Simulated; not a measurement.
# Phonon dispersion of CaIrSi₃

CaIrSi₃ (space group I4mm, No. 107); a = 4.171 Å and c = 9.833 Å. The phonons were computed with PBEsol from force constants that density-functional perturbation theory gave on 4 × 4 × 4 wavevectors (a plane-wave cutoff of 420 eV and 12 × 12 × 12 k-points), at the computed lattice constants. The density of states is smoothed a little. Dots mark the points of the path between which the lines are smooth curves.

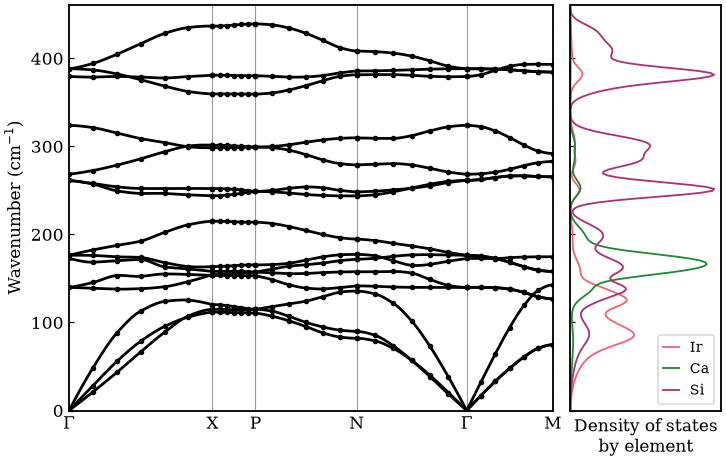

15 branches are drawn, three for each of the five atoms of the primitive cell. A gap from 324 to 359 cm⁻¹ parts the lower 12 branches from the upper 3. Along Γ–M, for example, the two lowest branches coincide: they are the transverse acoustic pair, which reaches 74.8 cm⁻¹ at M. At 300 K the thermal energy kT corresponds to 209 cm⁻¹; the harmonic heat capacity then reaches 89 % of the classical 3R per mole of atoms. The zero-point energy comes to 42 meV per atom.

Measured cost: 3.7 min on 1 × NVIDIA GB200 with 16 threads of Arm Neoverse V2, shared host (DFPT phonons and electron-phonon coupling, PBEsol, CaSi3Ir, 5 atoms, k-mesh 12×12×12, cutoff 420 eV, q-mesh 4×4×4, dense mesh 20×20×20).
